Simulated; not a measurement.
# Single-point calculation, with input and output: B₆CN₆O (part 1 of 2)

The run: single-point calculation of B₆CN₆O (slab, 14 atoms in the cell). Method and program: DFT PBE+D3(BJ), scalar-relativistic, plane waves, PAW, PAW set soft_1, no spin polarisation.

The structure derives from a Materials Project entry. Figures and captions count atoms from 1; the log counts them from 0 in places.

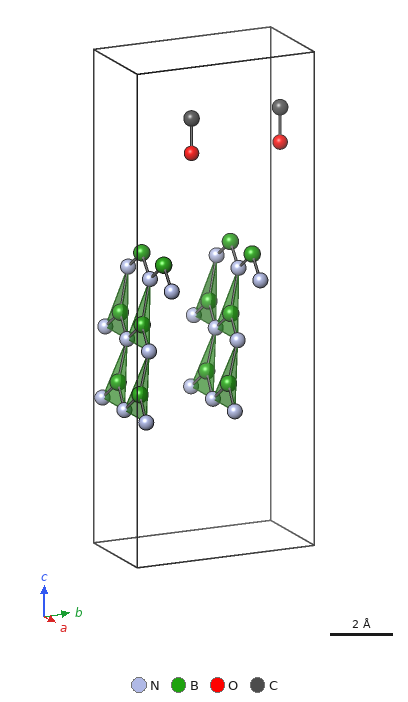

Fig. 1: The input geometry (polyhedral view of the 1 × 2 repeat of the cell, with the vacuum cut short, seen slightly off an axis; polyhedra are completed across the faces of the cell). An atom can appear more than once, as a periodic image.

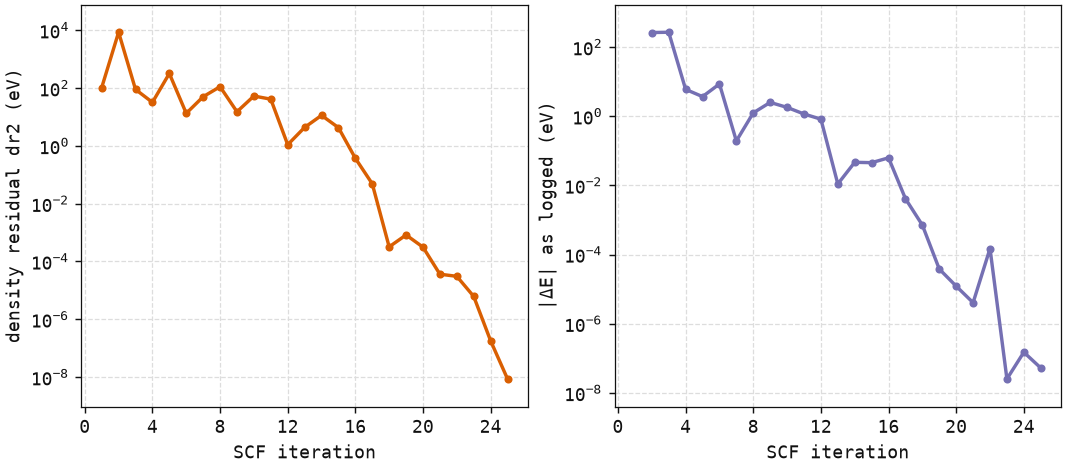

Fig. 2: Convergence of the self-consistent field: density residual dr2 and size of the energy change against the SCF iteration. The residual falls unevenly and jumps up by a factor of two or more 8 times on the way down.

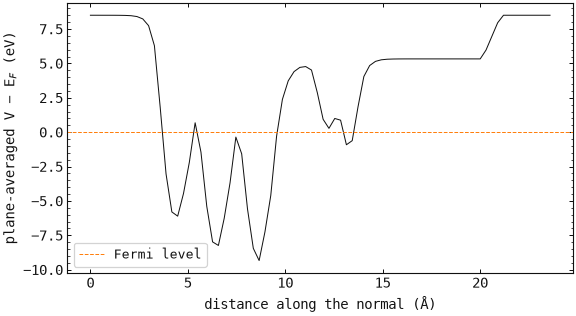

Fig. 3: Plane average of the electrostatic potential energy of an electron across the cell, from the Fermi level. The vacuum level lies 5.33 eV above the Fermi level on the upper side and 8.50 eV on the lower.

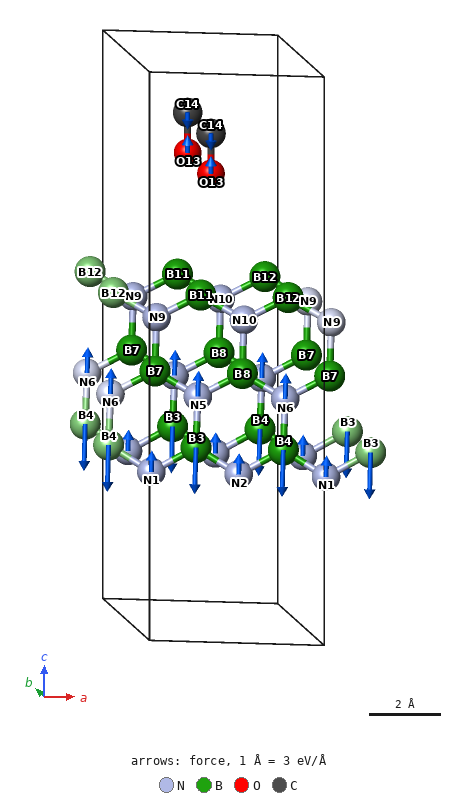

Fig. 4: Forces on the atoms as blue arrows (ball-and-stick view of the 1 × 2 repeat of the cell, with the vacuum cut short, seen slightly off an axis; neighbours outside the cell are drawn fainter; atoms are numbered from 1 in the order of the input); the smallest are left out. The largest act on B4 (3.99 eV/Å); B3 (3.98 eV/Å); N6 (2.19 eV/Å); N5 (2.19 eV/Å), among others. The geometry is not a stationary point of this energy.

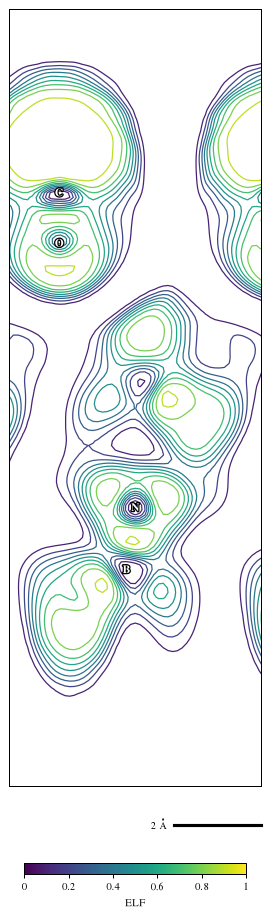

Fig. 5: ELF on the (11̄0) plane of the calculation cell, a cut from vacuum to vacuum. Atoms in the plane: B, N, O and C. C–O (1.15 Å): the ELF peaks at about 0.85 between the atoms (inside overlapping PAW spheres, so only a guide); a multiple bond by its length, whose ELF region spreads away from the axis. The fields are those of the smooth PAW valence density.

The input and output of the run follow.

Input file:
```yaml
crystal:
  lattice:
    - [5.0107822389, 0.0, 0.0]
    - [-1.2526955597, 3.3759068817, 0.0]
    - [0.0, 0.0, 23.8909408803]
  atoms:
    - { symbol: "N", position: [0.0225224603, 0.0900898411, 0.1674274789] }
    - { symbol: "N", position: [0.5225224603, 0.0900898411, 0.1674274789] }
    - { symbol: B, position: [0.2842051402, 0.136820561, 0.1969715089] }
    - { symbol: B, position: [0.7842051402, 0.136820561, 0.1969715089] }
    - { symbol: "N", position: [0.3069455752, 0.2277823008, 0.2561370403] }
    - { symbol: "N", position: [0.8069455752, 0.2277823008, 0.2561370403] }
    - { symbol: B, position: [0.0673540691, 0.2694189871, 0.2840931588] }
    - { symbol: B, position: [0.5673540691, 0.2694189871, 0.2840931588] }
    - { symbol: "N", position: [0.0866484485, 0.3466275056, 0.346690551] }
    - { symbol: "N", position: [0.5866484485, 0.3466275056, 0.346690551] }
    - { symbol: B, position: [0.343710805, 0.3748772049, 0.3742397976] }
    - { symbol: B, position: [0.843710805, 0.3748772049, 0.3742397976] }
    - { symbol: O, position: [0.468710805, 0.8748772049, 0.5081817807] }
    - { symbol: C, position: [0.468710805, 0.8748772049, 0.5563171809] }
basis:
  ecutwfc: 420
kpoints:
  mp_grid: { grid: [6, 8, 1] }
hamiltonian:
  xc: pbe
  pseudopotentials: { kind: paw, paw: { folder: soft_1 } }
  dispersion: d3bj
scf:
  occupations: { method: gaussian, width: 0.05 }
output:
  forces: true
  eigenvalues: true
  write_density: true
  write_potential: true
  elf: true
  volumetric_format: npy
efield:
  axis: 3
  dipole_correction: true
  ramp_width: 0.04
```

Launched with:
```bash
dft run input.yaml --threads 1 --pin off --max-ram 3072MiB --backend cpu --events-out ev --progress --plain --runs-dir out
```

What the program printed:
```
Engine: dft, aarch64-unknown-linux-gnu
Pseudopotentials: kind: paw
Pseudopotential: N, paw, valence charge 5, recommended cutoff 420 eV (normal), [file]
Pseudopotential: B, paw, valence charge 3, recommended cutoff 420 eV (normal), [file]
Pseudopotential: O, paw, valence charge 6, recommended cutoff 420 eV (normal), [file]
Pseudopotential: C, paw, valence charge 4, recommended cutoff 420 eV (normal), [file]
Functional definition: PBE
  parameter kappa = 0.804
  parameter beta = 0.06672455060314922
  exchange = pbe_x(kappa = kappa, mu = beta*pi^2/3)
  correlation = pbe_c(beta = beta)
Crystal: 14 atoms, lattice volume = 404.138 Å³
Basis set: ecut = 420 eV, 7855 PW (Γ), exchange–correlation on 72×50×320 points (8 copies of the dense FFT grid, shifted against one another)
Bands: 43, of which v1, the nominal top of the filled ones, is band 29 counted from 1 (28 counted from 0)
Symmetry: 1 space group operations
Space group: P1 (ITA 1), of the structure as read, at distance tolerance 7.4e-5 Å
k-points: 26 of 48 (time reversal used)
Non-local potential: N, projectors of the file, l = 0: 2, l = 1: 2, l = 2: 1
Non-local potential: B, projectors of the file, l = 0: 2, l = 1: 2, l = 2: 1
Non-local potential: O, projectors of the file, l = 0: 2, l = 1: 2, l = 2: 1
Non-local potential: C, projectors of the file, l = 0: 2, l = 1: 2, l = 2: 1
PAW form: soft (Blöchl's): semilocal exchange-correlation on the pseudo side does not see the compensation charge
PAW one-centre angular grid: N, 110 points (default); XC on 64 Gauss nodes
PAW one-centre angular grid: B, 110 points (default); XC on 64 Gauss nodes
PAW one-centre angular grid: O, 110 points (default); XC on 64 Gauss nodes
PAW one-centre angular grid: C, 110 points (default); XC on 64 Gauss nodes
Initial wavefunctions: pseudopotential atomic-orbital guess
Functional: x = pbe(κ = 0.804, μ = 0.2195149727645171), c = pbe(β = 0.06672455060314922)
```

Timing: a run of the PBE+D3(BJ) single point behind this (14 atoms in its input) took 2 min (wall time) on one thread of Intel Xeon Platinum 8259CL (Skylake/Cascade Lake), with a peak memory of 0.75 GiB. The host was shared, so the time is rough. The program was a development build.
